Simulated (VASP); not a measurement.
# Sn: structure and properties in VASP, part 3 of 3

What structure and properties does PBEsol give Sn, and how near are they to the measured ones? The start is a cell from a database of measured crystal structures.

VASP 6.6.1; PBEsol; plane waves and PAW (Sn_d).

So far. Step 6 (Total and projected DOS (PBEsol)): The finer mesh and the other smearing move the Fermi level by +0.11 eV from the 5×5×5 run, one measure of the sampling error in the zero of the bands above. Of the states within 0.3 eV of the Fermi level, the largest shares in the PAW spheres are Sn p 48 % and Sn s 8 %. The rest lies in smaller channels or between the spheres. The relaxed cell has a = 6.544 Å (conventional setting).

The database entry behind the starting cell differs from later determinations by our own check (about 0.3 % short, nanocrystals), so it need not match the best structure at ambient conditions.

### 8. Zone-centre phonons (PBEsol)

Zone-centre modes test whether the atoms sit at a minimum within this cell. IBRION = 8 takes the force constants from linear response, which needs tightly converged orbitals.

The input, INCAR:

```
SYSTEM = Sn
PREC = Accurate
ENCUT = 400
EDIFF = 1E-08
NELM = 100
ISMEAR = 1
SIGMA = 0.2
LREAL = .FALSE.
ALGO = Normal
GGA = PS
NBANDS = 20
LORBIT = 11
LWAVE = .FALSE.
LCHARG = .FALSE.
KPAR = 2
IBRION = 8
ISIF = 2
```

The input, POSCAR:

```
Sn
1.0
    0.0000000000      3.2720116040      3.2720116040
    3.2720116040      0.0000000000      3.2720116040
    3.2720116040      3.2720116040      0.0000000000
Sn
2
Direct
    0.0000000000      0.0000000000      0.0000000000
    0.2500000000      0.2500000000      0.2500000000
```

The input, KPOINTS:

```
Automatic mesh
0
Gamma
10 10 10
0 0 0
```

Potentials, in the order of the species: Sn_d (PBE family, release 64).

On the command line:

```sh
> mpirun -np 2 vasp_std
```

What it wrote:

```text
[... set-up lines as in an earlier step ...]
 entering main loop
       N       E                     dE             d eps       ncg     rms          rms(c)
DAV:   1     0.203348720028E+03    0.20335E+03   -0.12884E+04  1896   0.172E+03
DAV:   2     0.122861606809E+02   -0.19106E+03   -0.18804E+03  1900   0.398E+02
DAV:   3    -0.789179442741E+01   -0.20178E+02   -0.20088E+02  2148   0.133E+02
DAV:   4    -0.853488139772E+01   -0.64309E+00   -0.64277E+00  2116   0.270E+01
DAV:   5    -0.856103765486E+01   -0.26156E-01   -0.26156E-01  2672   0.492E+00    0.317E+00
DAV:   6    -0.849378809364E+01    0.67250E-01   -0.42575E-02  2504   0.281E+00    0.178E+00
DAV:   7    -0.846158510402E+01    0.32203E-01   -0.51458E-02  2148   0.257E+00    0.163E-01
DAV:   8    -0.846249287209E+01   -0.90777E-03   -0.66791E-03  2012   0.969E-01    0.553E-02
DAV:   9    -0.846276887389E+01   -0.27600E-03   -0.34076E-04  2196   0.124E-01    0.105E-02
DAV:  10    -0.846277789387E+01   -0.90200E-05   -0.19174E-05  2424   0.414E-02    0.537E-03
DAV:  11    -0.846277961615E+01   -0.17223E-05   -0.30811E-06  2036   0.115E-02    0.110E-03
DAV:  12    -0.846277961159E+01    0.45593E-08   -0.10020E-07  2096   0.344E-03    0.369E-04
DAV:  13    -0.846277961656E+01   -0.49686E-08   -0.17564E-08  1656   0.156E-03
   1 F= -.84627796E+01 E0= -.84624064E+01  d E =-.111966E-02
 Linear response reoptimize wavefunctions to high precision
DAV:   1    -0.846277959625E+01    0.20314E-07   -0.83043E-09  2148   0.136E-03
DAV:   2    -0.846277959623E+01    0.12278E-10   -0.35763E-10  1152   0.181E-04
 Linear response DOF=           1
 Linear response progress:
  Degree of freedom:   1/  1
       N       E                     dE             d eps       ncg     rms          rms(c)
RMM:   1    -0.214006758912E+00   -0.21401E+00    0.54566E-01  8577   0.996E+00
RMM:   2    -0.220660302411E+00   -0.66535E-02   -0.19876E-02 11987   0.116E+00    0.697E-02
RMM:   3    -0.220831048086E+00   -0.17075E-03   -0.16070E-03 12598   0.316E-01    0.324E-02
RMM:   4    -0.220743120918E+00    0.87927E-04   -0.10354E-04 12577   0.932E-02    0.115E-02
RMM:   5    -0.220732947792E+00    0.10173E-04   -0.17231E-05 12778   0.311E-02    0.385E-03
RMM:   6    -0.220731905583E+00    0.10422E-05   -0.83819E-07 12551   0.883E-03    0.196E-03
RMM:   7    -0.220729159775E+00    0.27458E-05   -0.10682E-06 12570   0.323E-03    0.226E-04
RMM:   8    -0.220727045993E+00    0.21138E-05   -0.53291E-07 13074   0.114E-03    0.188E-04
RMM:   9    -0.220725090793E+00    0.19552E-05   -0.13315E-07 12679   0.492E-04    0.503E-05
RMM:  10    -0.220725516480E+00   -0.42569E-06    0.12132E-08 13665   0.221E-04    0.305E-05
RMM:  11    -0.220725524894E+00   -0.84132E-08    0.12310E-08 13022   0.120E-04    0.782E-06
 first order change of Fermi-energy   0.96105E-04
 force on displaced ion       1 direction 1 :  -6.804  -0.000  -0.000
 Linear response finished
```

Wall time 2.6 min (2 MPI ranks of AMD EPYC 7R43, shared host); peak memory 0.74 GiB.

OUTCAR, selected parts (step 8):

```text
   k-points           NKPTS =     47   k-points in BZ     NKDIM =     47   number of bands    NBANDS=     20

   NELECT =      28.0000    total number of electrons

  Total       -0.0598272     -0.0598272     -0.0598272      0.0000000     -0.0000000      0.0000000
  in kB       -1.3681541     -1.3681541     -1.3681541      0.0000000     -0.0000000      0.0000000
  external PRESSURE =      -1.3681541 kB  Pullay stress =       0.0000000 kB

 Eigenvectors and eigenvalues of the dynamical matrix
 ----------------------------------------------------

   1 f  =    5.292888 THz    33.256198 2PiTHz  176.551750 cm-1    21.889617 meV
             X         Y         Z           dx          dy          dz
      0.000000  0.000000  0.000000     0.000000   -0.707107    0.000000
      1.636006  1.636006  1.636006     0.000000    0.707107    0.000000

   2 f  =    5.292888 THz    33.256198 2PiTHz  176.551750 cm-1    21.889617 meV
             X         Y         Z           dx          dy          dz
      0.000000  0.000000  0.000000    -0.707107    0.000000    0.000000
      1.636006  1.636006  1.636006     0.707107    0.000000    0.000000

   3 f  =    5.292888 THz    33.256198 2PiTHz  176.551750 cm-1    21.889617 meV
             X         Y         Z           dx          dy          dz
      0.000000  0.000000  0.000000     0.000000    0.000000   -0.707107
      1.636006  1.636006  1.636006     0.000000    0.000000    0.707107

   4 f  =    0.000000 THz     0.000000 2PiTHz    0.000000 cm-1     0.000000 meV
             X         Y         Z           dx          dy          dz
      0.000000  0.000000  0.000000     0.707107    0.000000    0.000000
      1.636006  1.636006  1.636006     0.707107    0.000000    0.000000

   5 f  =    0.000000 THz     0.000000 2PiTHz    0.000000 cm-1     0.000000 meV
             X         Y         Z           dx          dy          dz
      0.000000  0.000000  0.000000     0.000000    0.707107    0.000000
      1.636006  1.636006  1.636006     0.000000    0.707107    0.000000

   6 f  =    0.000000 THz     0.000000 2PiTHz    0.000000 cm-1     0.000000 meV
             X         Y         Z           dx          dy          dz
      0.000000  0.000000  0.000000     0.000000    0.000000    0.707107
      1.636006  1.636006  1.636006     0.000000    0.000000    0.707107

 ELASTIC MODULI CONTR FROM IONIC RELAXATION (kBar)
 Direction    XX          YY          ZZ          XY          YZ          ZX
 --------------------------------------------------------------------------------
 XX          -0.0000      0.0000      0.0000      0.0000      0.0000      0.0000
 YY           0.0000     -0.0000      0.0000      0.0000      0.0000     -0.0000
 ZZ           0.0000      0.0000     -0.0000      0.0000      0.0000      0.0000
 XY           0.0000      0.0000      0.0000   -220.5949      0.0000      0.0000
 YZ           0.0000      0.0000      0.0000      0.0000   -220.5949      0.0000
 ZX           0.0000     -0.0000      0.0000      0.0000      0.0000   -220.5949
 --------------------------------------------------------------------------------

[... 8 parts as in an earlier step ...]

[... 3 further parts left out ...]
```

Energies printed during the response cycles are not total energies of the cell.

This step gave:

```
irreducible k-points      : 47
pressure of the cell      : -0.1368 GPa
largest force of the cell : 0 eV/Å
Fermi energy              : 5.189 eV
```

Modes at Γ:

```csv
mode,frequency (cm⁻¹),symmetry
1,0.0,acoustic
2,0.0,acoustic
3,0.0,acoustic
4,176.6,T2g
5,176.6,T2g
6,176.6,T2g
```

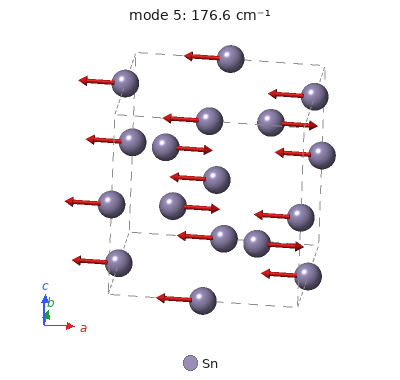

Displacement patterns of mode 5 at Γ; arrows are exaggerated. Some periodic images of atoms are drawn too.

The three acoustic modes come out at zero, and all others are real. By the characters of their eigenvectors the optical modes sort into (cm⁻¹) Raman active: T2g 177. With a centre of inversion no mode is active in both.

### 9. A single point (PBEsol), changed input

A single point gives energy, forces and stress at these settings. Some settings are moved from the usual, to see what they do.

Edit INCAR of step 8 so:

```diff
@@ -3,3 +3,3 @@
 ENCUT = 400
-EDIFF = 1E-08
+EDIFF = 1E-06
 NELM = 100
@@ -15,3 +15,3 @@
 KPAR = 2
-IBRION = 8
 ISIF = 2
+NELECT = 27.9
```

POSCAR is that of step 8.

The input, KPOINTS:

```
Automatic mesh
0
Gamma
5 5 5
0 0 0
```

On the command line:

```sh
> mpirun -np 2 vasp_std
```

What it wrote:

```text
[... set-up lines as in an earlier step ...]
 entering main loop
       N       E                     dE             d eps       ncg     rms          rms(c)
DAV:   1     0.203029461746E+03    0.20303E+03   -0.12519E+04   400   0.160E+03
DAV:   2     0.123251465962E+02   -0.19070E+03   -0.18769E+03   408   0.401E+02
DAV:   3    -0.830194840287E+01   -0.20627E+02   -0.20533E+02   468   0.135E+02
DAV:   4    -0.893417643254E+01   -0.63223E+00   -0.63127E+00   444   0.263E+01
DAV:   5    -0.895989320338E+01   -0.25717E-01   -0.25716E-01   568   0.490E+00BRMIX: very serious problems
 the old and the new charge density differ
 old charge density:    28.00000 new   27.90000
BRMIX: very serious problems
 the old and the new charge density differ
 old charge density:    28.00000 new   27.90000
    0.312E+00
DAV:   6    -0.890956445770E+01    0.50329E-01   -0.43286E-02   544   0.306E+00    0.175E+00
DAV:   7    -0.887970633926E+01    0.29858E-01   -0.46910E-02   492   0.251E+00    0.169E-01
DAV:   8    -0.888058580794E+01   -0.87947E-03   -0.60812E-03   408   0.893E-01    0.647E-02
DAV:   9    -0.888101281767E+01   -0.42701E-03   -0.48703E-04   480   0.158E-01    0.170E-02
DAV:  10    -0.888102088003E+01   -0.80624E-05   -0.51177E-05   464   0.945E-02    0.437E-03
DAV:  11    -0.888102490163E+01   -0.40216E-05   -0.74486E-06   328   0.159E-02    0.172E-03
DAV:  12    -0.888102517951E+01   -0.27788E-06   -0.30384E-07   320   0.562E-03
   1 F= -.88810252E+01 E0= -.88798763E+01  d E =-.344668E-02
```

Wall time 7 s (2 MPI ranks); peak memory 0.26 GiB; 13 s of CPU time.

OUTCAR, selected parts (step 9):

```text
NELECT = 27.9

 ion  position               nearest neighbor table
   1  0.000  0.000  0.000-   2 2.83   2 2.83   2 2.83   2 2.83
   2  0.250  0.250  0.250-   1 2.83   1 2.83   1 2.83   1 2.83

 E-fermi :   4.8285

 k-point     1 :       0.0000    0.0000    0.0000
  band No.  band energies     occupation
    ...
      8     -15.9887      2.00000
      9     -15.9826      2.00000
     10     -15.9826      2.00000
     11      -5.2240      2.00000
     12       4.3645      2.00498
     13       5.3229     -0.00262
     14       5.3229     -0.00262
     15       5.3229     -0.00262
     16       7.3974     -0.00000
     17       7.3974     -0.00000
    ...

  Total       -1.0069118     -1.0069118     -1.0069118      0.0000000      0.0000000     -0.0000000
  in kB      -23.0264776    -23.0264776    -23.0264776      0.0000000      0.0000000     -0.0000000
  external PRESSURE =     -23.0264776 kB  Pullay stress =       0.0000000 kB

 POSITION                                       TOTAL-FORCE (eV/Angst)
 -----------------------------------------------------------------------------------
      0.00000      0.00000      0.00000         0.000000      0.000000      0.000000
      1.63601      1.63601      1.63601        -0.000000     -0.000000     -0.000000
 -----------------------------------------------------------------------------------
    total drift:                                0.000000     -0.000000      0.000000

  FREE ENERGIE OF THE ION-ELECTRON SYSTEM (eV)
  ---------------------------------------------------
  free  energy   TOTEN  =        -8.8810251795 eV

  energy  without entropy=       -8.8775785017  energy(sigma->0) =       -8.87987629

[... 8 parts as in an earlier step ...]

[... 8 further parts left out ...]
```

The run converged; its settings lie outside those of the reference runs, so its numbers are set aside.

Settings moved from the usual: NELECT = 27.9.

NELECT differs from the neutral count, so the cell is charged against a uniform background: another system, not a numerical setting.

### 10. Outcome

```
relaxed volume                            : 35.03 Å³/atom
relaxed conventional cell a, b, c         : 6.544, 6.544, 6.544 Å
space group after relaxing, within 0.02 Å : Fd-3m (No. 227)
band gap                                  : none, a metal
DOS at the Fermi level                    : 0.0251 states/eV/cell
shallowest level of the frozen cores      : Sn1 4p, 85.1 eV deep
highest zone-centre mode                  : 177 cm⁻¹
```

In words: With PBEsol, Sn relaxes to 35.03 Å³/atom in space group Fd-3m (held by the symmetry of the run) and comes out as a metal. Against the listed cell the volume lies +3.6 %. Band structure (PBEsol): Of the bands kept, 2 cross the Fermi level on this path. Zone-centre phonons (PBEsol): The highest mode in this list at Γ lies at 176.6 cm⁻¹. Spin-orbit coupling is left out, and with elements this heavy it would split and shift bands near the Fermi level. The k-sampling is coarse for a metal, so the Fermi level, pressures and the shape of the cell carry errors. Modes at Γ alone can't show that the crystal is stable at other wave vectors. No search among competing phases was made. All values are for a static lattice at zero temperature.

Calculation against experiment:

```
              quantity  measured          PBEsol
lattice constant a (Å)    6.4892  6.544 (+0.8 %)
```

Measured values from arxiv:1703.07488 (2017).

Verdict: The lattice constant a is off by +0.8 %: fair agreement. The grades are ours: good and fair within 0.7 and 1.5 % for the lattice constant a. Zero-point motion and thermal expansion are not in the computed lattice constants. As a rule both would widen the computed cell, so the excess over experiment is if anything larger than shown.

[Lines on the potential files, build, host, timing and source positions are cut from VASP's logs without a mark.]

[Logs are printed without paths, hosts, clocks, repeated set-up lines and the standing remarks that a program may print on its own settings, such as how far it seeks lower states.]

[Hosts, paths, dates, database ids (printed as entryN), source tags and the programs' standing remarks are cut or masked in the printed files.]

[A measured line is paired with the nearest computed mode of its activity, which favours agreement.]

[In band tables of VASP the shares of atoms and orbitals are scaled to a sum of 1 inside the atoms' spheres.]
